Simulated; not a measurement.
## What a change does: single-point calculation on V

System: V (2 atoms in the cell).
Method of run 1: DFT, PBE, PAW, plane waves, scalar-relativistic, spin-polarised.

The structure derives from an entry of the Crystallography Open Database. Text and figures count atoms from 1; the logs count them from 0 in places.

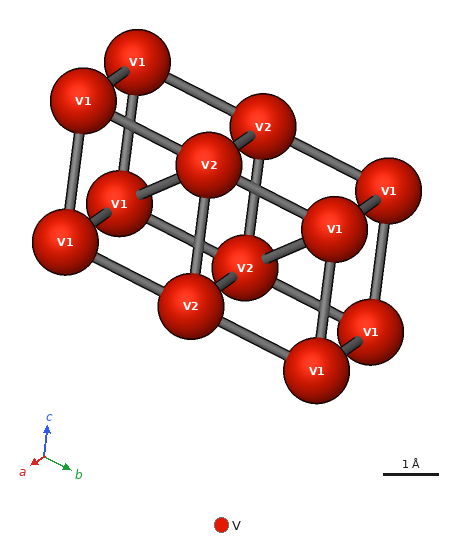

Figure 1. The structure (ball-and-stick view of the cell of the calculation, seen slightly off an axis; atoms are numbered from 1 in the order of the input). Near neighbours in the crystal (not all of them lie inside the picture): V has 8 V at 2.62 Å.

**Input file, run 1**
```yaml
crystal:
  lattice:
    - [-1.51205, 1.51205, 1.51205]
    - [3.0241, -3.0241, 3.0241]
    - [1.51205, 1.51205, -1.51205]
  atoms:
    - { symbol: V, position: [0.0, 0.0, 0.0], spin: 2.0 }
    - { symbol: V, position: [0.0, 0.5, 0.0], spin: -2.0 }
magnetization:
  spin_polarized: true
hamiltonian:
  xc: pbe
  pseudopotentials: { kind: paw }
basis:
  ecutwfc: 420
kpoints:
  mp_grid: { grid: [13, 7, 13] }
scf:
  occupations: { method: fermi_dirac, width: 0.1 }
  lower_state_search: "off"
output:
  forces: true
  stress: true
```

Hardware: 2 threads of an Arm (aarch64) CPU, shared host.

**Output, shortened to warnings, some set-up lines, iterations and results (run 1)**
```
Warning: crystal.symmetry: narrowed to the stabiliser of the k-point mesh — unitary ops 8 → 4; excluded 4 operations that carry a point of the 13×7×13 mesh (shift [0, 0, 0]) off the mesh (the run samples exactly the mesh kpoints.mp_grid names, as under crystal.symmetry.detect: false, and its converged state has the mesh's symmetry, not the crystal's; ε∞, the Born charges and the force constants …
WARN: the starting moments were not kept: the SCF closed with an absolute magnetisation of 7.9e-6 μB, where they sum to 4 μB in size (2 sites). That is at most 0.1 of that sum. Measured as dr2_m measures the in/out step, that magnetisation stands 2.0e-11 eV from none, at or under the dr2_threshold of 1.0e-7 eV: it is no larger than a step whose dr2_m would equal this threshold. The system may …
Basis set: ecut = 420 eV, 525 PW (Γ), exchange–correlation on 36×72×36 points (8 copies of the dense FFT grid, shifted against one another)
Symmetry: 4 space group operations
k-points: 322 of 1183
Initial density: superposition of atomic densities (chi_scale 0.1, normalization cell)
[...]
SCF iter   1: F=—  HF=-5824.638860 eV  |F-HF|=—  |Δ(HF+E_count)|=         —  Δρ=1.00e-1 (↑1.00e-1 ↓1.00e-1)  dr2=1.59e0  dr2_m=2.14e0  M=0.000 μB ∫|m|=2.064 μB  β_m=0.30  …
SCF iter   2: F=—  HF=-5824.537645 eV  |F-HF|=—  |Δ(HF+E_count)|=   1.01e-1  Δρ=7.09e-2 (↑7.09e-2 ↓7.09e-2)  dr2=4.72e-1  dr2_m=1.16e0  M=0.000 μB ∫|m|=1.966 μB  β_m=0.30  …
SCF iter   3: F=—  HF=-5824.555042 eV  |F-HF|=—  |Δ(HF+E_count)|=   1.74e-2  Δρ=4.94e-2 (↑4.94e-2 ↓4.94e-2)  dr2=1.61e-2  dr2_m=6.07e-1  M=0.000 μB ∫|m|=1.903 μB  β_m=0.30  …
SCF iter   4: F=—  HF=-5824.646127 eV  |F-HF|=—  |Δ(HF+E_count)|=   9.11e-2  Δρ=4.17e-2 (↑4.17e-2 ↓4.17e-2)  dr2=4.60e-3  dr2_m=4.40e-1  M=0.000 μB ∫|m|=1.722 μB  β_m=0.30  …
SCF iter   5: F=—  HF=-5824.699829 eV  |F-HF|=—  |Δ(HF+E_count)|=   5.37e-2  Δρ=3.43e-2 (↑3.43e-2 ↓3.43e-2)  dr2=3.36e-4  dr2_m=2.97e-1  M=0.000 μB ∫|m|=1.591 μB  β_m=0.30  …
[... 12 lines ...]
SCF iter  18: F=-5824.871166 eV  HF=-5824.871166 eV  |F-HF|=1.37e-8  |Δ(HF+E_count)|=   1.54e-6  Δρ=7.09e-6 (↑7.09e-6 ↓7.09e-6)  dr2=4.32e-9  dr2_m=1.04e-8  M=0.000 μB …
SCF iter  19: F=-5824.871166 eV  HF=-5824.871166 eV  |F-HF|=3.84e-10  |Δ(HF+E_count)|=   2.58e-8  Δρ=1.92e-6 (↑1.92e-6 ↓1.92e-6)  dr2=1.03e-9  dr2_m=3.76e-10  M=0.000 μB …
SCF iter  20: F=-5824.871166 eV  HF=-5824.871166 eV  |F-HF|=1.91e-11  |Δ(HF+E_count)|=  2.86e-10  Δρ=5.40e-7 (↑5.40e-7 ↓5.40e-7)  dr2=5.72e-11  dr2_m=4.61e-11  M=0.000 μB …
SCF iter  21: F=-5824.871166 eV  HF=-5824.871166 eV  |F-HF|=1.82e-12  |Δ(HF+E_count)|=  9.28e-11  Δρ=1.07e-7 (↑1.07e-7 ↓1.07e-7)  dr2=2.82e-12  dr2_m=1.77e-12  M=0.000 μB …
SCF 1 converged in 21 iterations: F = -5824.871166 eV  dr2 = 2.82e-12
SCF converged after 21 iterations
Magnetization: 0.0000 μB (13.0000 up, 13.0000 down)
Absolute magnetization: 0.0000 μB (∫|ρ↑−ρ↓|, with the PAW one-centre terms)
Spin contamination: 0.0000 ħ² per cell (⟨S²⟩ above its minimum at these occupations)
Per-site moments (μB) at R_I (Å): [(-3.4426105380245684e-6, 1.0803158122286147), (3.4426105380245684e-6, 1.0803158122286147)]
Free energy (F): -5824.871166 eV
Harris-Foulkes:  -5824.871166 eV  (|F-HF|=1.82e-12)
Internal energy: -5824.754966 eV  (E = F + TS)
E sigma→0 (E₀):  -5824.813066 eV
Entropy (-TS):   -0.116200 eV (-58.100 meV/atom)
Fermi energy:    16.050946 eV
--- Per-component energies (eV) ---
  E_band       = -301.999053
  E_kinetic    = 671.411319
  E_local      = -1824.320870  (includes V_loc(G=0)·N_el)
  E_nonlocal   = -91.408167
  E_hartree    = 833.775601
  E_xc         = -260.552420
  E_vxc        = -330.278427  (∫ρ·V_xc dr)
  E_paw        = -2225.113441  (= ΣΔE_a)
  E_vpaw       = -394.954629  (= ΣTr[D̂ρ^β])
  E_aug_tail   = 0.000508  (compensation charges beyond the density's cutoff)
  E_ewald      = -2928.547496
  E_smearing   = -0.116200  (= −TS)
  E_closure    = 0.000000  (closes the sum)
  Σ components = -5824.871166   (vs F -5824.871166, Δ=0.00e0)
--- Forces (eV/Å), atoms counted from 1 ---
  atom   1  V      0.00000000    -0.00000000    -0.00000000
  atom   2  V      0.00000000     0.00000000     0.00000000
  max |Σ_I F_I| component: 1.58e-30 eV/Å
--- Stress (GPa, compression-positive) ---
       -4.398185       0.012207      -0.073345
        0.012207      -4.281902       0.012207
       -0.073345       0.012207      -4.398185
  P = ⅓ Tr σ = -4.3594 GPa (-43.594 kbar)
```

For run 2 the input was changed thus:
```diff
-    - { symbol: V, position: [0.0, 0.5, 0.0], spin: -2.0 }
+    - { symbol: V, position: [0.0, 0.5, 0.0], spin: 2.0 }
```

Predict how the results change.

The energy is the same within 0.01 meV per atom. The SCF takes 18 iterations against 21.

**Output, shortened to warnings, some set-up lines, iterations and results (run 2)**
```
Warning: crystal.symmetry: narrowed to the stabiliser of the k-point mesh — unitary ops 16 → 8; excluded 8 operations that carry a point of the 13×7×13 mesh (shift [0, 0, 0]) off the mesh (the run samples exactly the mesh kpoints.mp_grid names, as under crystal.symmetry.detect: false, and its converged state has the mesh's symmetry, not the crystal's; ε∞, the Born charges and the force constants …
WARN: the starting moments were not kept: the SCF closed with an absolute magnetisation of 2.8e-6 μB, where they sum to 4 μB in size (2 sites). That is at most 0.1 of that sum. Measured as dr2_m measures the in/out step, that magnetisation stands 2.1e-12 eV from none, at or under the dr2_threshold of 1.0e-7 eV: it is no larger than a step whose dr2_m would equal this threshold. The system may …
Basis set: ecut = 420 eV, 525 PW (Γ), exchange–correlation on 36×72×36 points (8 copies of the dense FFT grid, shifted against one another)
Symmetry: 8 space group operations
k-points: 322 of 1183
Initial density: superposition of atomic densities (chi_scale 0.1, normalization cell)
[...]
SCF iter   1: F=—  HF=-5824.405080 eV  |F-HF|=—  |Δ(HF+E_count)|=         —  Δρ=1.49e-1 (↑1.49e-1 ↓7.72e-2)  dr2=1.71e0  dr2_m=3.13e0  M=1.692 μB ∫|m|=1.692 μB  β_m=0.30  …
SCF iter   2: F=—  HF=-5824.410909 eV  |F-HF|=—  |Δ(HF+E_count)|=   5.83e-3  Δρ=1.00e-1 (↑1.00e-1 ↓6.57e-2)  dr2=5.06e-1  dr2_m=1.70e0  M=1.571 μB ∫|m|=1.571 μB  β_m=0.30  …
SCF iter   3: F=—  HF=-5824.493443 eV  |F-HF|=—  |Δ(HF+E_count)|=   8.25e-2  Δρ=6.39e-2 (↑5.88e-2 ↓6.39e-2)  dr2=1.67e-2  dr2_m=9.43e-1  M=1.449 μB ∫|m|=1.449 μB  β_m=0.30  …
SCF iter   4: F=—  HF=-5824.628547 eV  |F-HF|=—  |Δ(HF+E_count)|=   1.35e-1  Δρ=4.98e-2 (↑4.98e-2 ↓4.67e-2)  dr2=2.82e-3  dr2_m=5.90e-1  M=1.309 μB ∫|m|=1.309 μB  β_m=0.30  …
SCF iter   5: F=—  HF=-5824.704579 eV  |F-HF|=—  |Δ(HF+E_count)|=   7.60e-2  Δρ=3.83e-2 (↑3.79e-2 ↓3.83e-2)  dr2=6.89e-5  dr2_m=3.68e-1  M=1.194 μB ∫|m|=1.194 μB  β_m=0.30  …
[... 9 lines ...]
SCF iter  15: F=-5824.871166 eV  HF=-5824.871166 eV  |F-HF|=7.59e-10  |Δ(HF+E_count)|=   8.23e-7  Δρ=8.37e-6 (↑8.16e-6 ↓8.37e-6)  dr2=1.86e-8  dr2_m=9.75e-9  M=0.000 μB …
SCF iter  16: F=-5824.871166 eV  HF=-5824.871166 eV  |F-HF|=8.80e-10  |Δ(HF+E_count)|=   1.38e-8  Δρ=3.40e-6 (↑3.40e-6 ↓3.29e-6)  dr2=2.22e-9  dr2_m=1.83e-9  M=0.000 μB …
SCF iter  17: F=-5824.871166 eV  HF=-5824.871166 eV  |F-HF|=2.34e-10  |Δ(HF+E_count)|=   3.09e-9  Δρ=8.92e-7 (↑7.68e-7 ↓8.92e-7)  dr2=3.16e-11  dr2_m=1.63e-10  M=-0.000 μB …
SCF iter  18: F=-5824.871166 eV  HF=-5824.871166 eV  |F-HF|=3.64e-12  |Δ(HF+E_count)|=  4.11e-10  Δρ=1.58e-7 (↑1.58e-7 ↓1.51e-7)  dr2=4.38e-12  dr2_m=4.44e-12  M=-0.000 μB …
SCF 1 converged in 18 iterations: F = -5824.871166 eV  dr2 = 4.38e-12
SCF converged after 18 iterations
Magnetization: -0.0000 μB (13.0000 up, 13.0000 down)
Absolute magnetization: 0.0000 μB (∫|ρ↑−ρ↓|, with the PAW one-centre terms)
Spin contamination: 0.0000 ħ² per cell (⟨S²⟩ above its minimum at these occupations)
Per-site moments (μB) at R_I (Å): [(6.751315200598977e-8, 1.0803158122286147), (6.751315200598977e-8, 1.0803158122286147)]
Free energy (F): -5824.871166 eV
Harris-Foulkes:  -5824.871166 eV  (|F-HF|=3.64e-12)
Internal energy: -5824.754966 eV  (E = F + TS)
E sigma→0 (E₀):  -5824.813066 eV
Entropy (-TS):   -0.116200 eV (-58.100 meV/atom)
Fermi energy:    16.050947 eV
--- Per-component energies (eV) ---
  E_band       = -301.999023
  E_kinetic    = 671.411309
  E_local      = -1824.320794  (includes V_loc(G=0)·N_el)
  E_nonlocal   = -91.408183
  E_hartree    = 833.775539
  E_xc         = -260.552423
  E_vxc        = -330.278431  (∫ρ·V_xc dr)
  E_paw        = -2225.113428  (= ΣΔE_a)
  E_vpaw       = -394.954615  (= ΣTr[D̂ρ^β])
  E_aug_tail   = 0.000508  (compensation charges beyond the density's cutoff)
  E_ewald      = -2928.547496
  E_smearing   = -0.116200  (= −TS)
  E_closure    = 0.000000  (closes the sum)
  Σ components = -5824.871166   (vs F -5824.871166, Δ=0.00e0)
--- Forces (eV/Å), atoms counted from 1 ---
  atom   1  V      0.00000000    -0.00000000    -0.00000000
  atom   2  V      0.00000000     0.00000000    -0.00000000
  max |Σ_I F_I| component: 1.26e-29 eV/Å
--- Stress (GPa, compression-positive) ---
       -4.398184       0.012207      -0.073354
        0.012207      -4.281902       0.012207
       -0.073354       0.012207      -4.398184
  P = ⅓ Tr σ = -4.3594 GPa (-43.594 kbar)
```

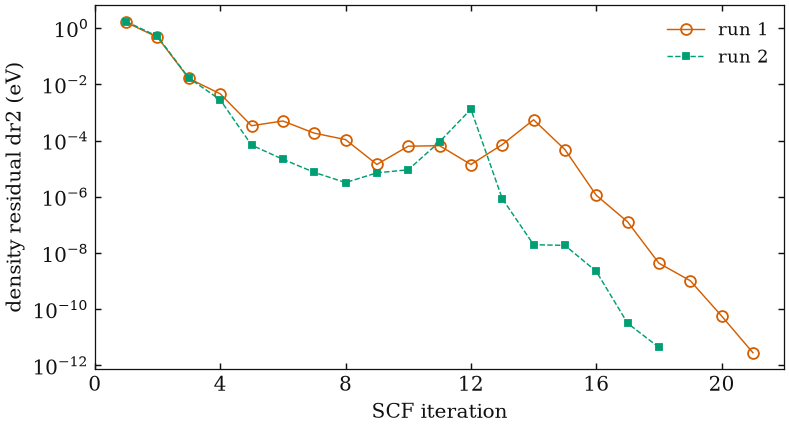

Figure 2. Convergence of the two runs: density residual dr2 against the SCF iteration. Run 1 takes 21 iterations in all, and run 2 takes 18.

**The two runs side by side**

```csv
quantity,run 1,run 2
outcome,converged,converged
free energy per atom (eV),−2912.4356,−2912.4356
"energy per atom, smearing taken to zero (eV)",−2912.4065,−2912.4065
net moment of the cell (μB),0.00,0.00
absolute moment of the cell (μB),0.00,0.00
pressure (GPa),−4.36,−4.36
largest force (eV/Å),0.000,0.000
SCF iterations,21,18
irreducible k-points,322,322
plane waves at Γ,525,525
wall time (shared host),11 s,17 s
```

For both runs: Warnings: some starting moments were not kept; the k-point mesh lowers the symmetry that the run can use.
